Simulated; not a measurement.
# Which axis? Three views of LiB₃

LiB₃, tetragonal, space group P4/mbm (No. 127), a = 5.959 Å and c = 4.144 Å. This is the relaxed structure, by r²SCAN.

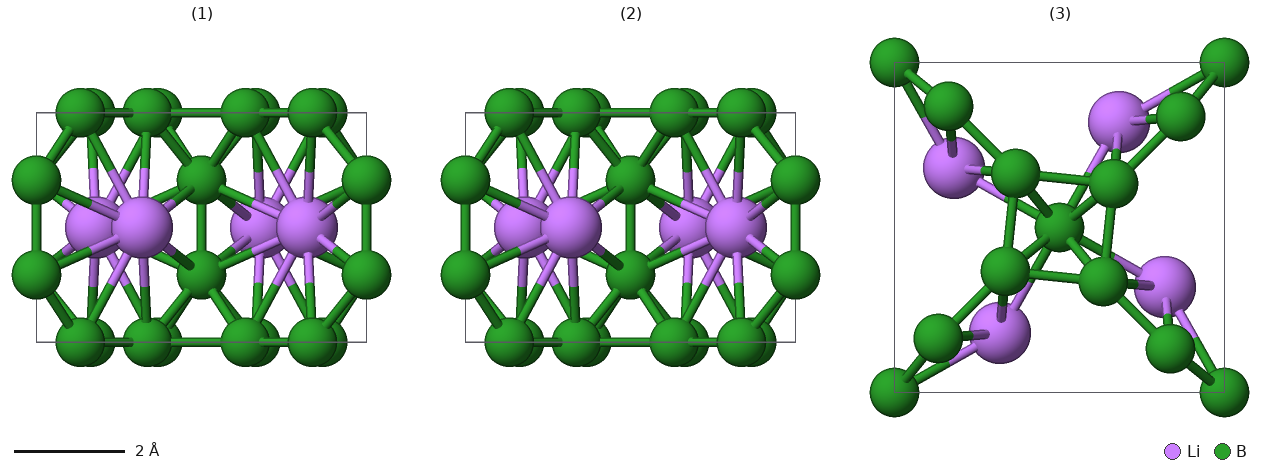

**Which panel looks down c?** Panel (3). Down c the outline of a tetragonal cell is a square, 5.96 Å on a side. The other two show rectangles of 5.96 by 4.14 Å.

Atoms that lie behind one another merge in such a view: the 30 balls drawn show at 26 places down a, 26 places down b and 17 places down c.

Whether LiB₃ takes this structure at room conditions isn't tested here.

Cost of the run (cell relaxation, r2SCAN, LiB3, 16 atoms, k-mesh 7×7×9, cutoff 500 eV): 30 s of wall time on 4 threads of Intel Xeon Platinum 8375C at 2.90GHz (Ice Lake), shared host.
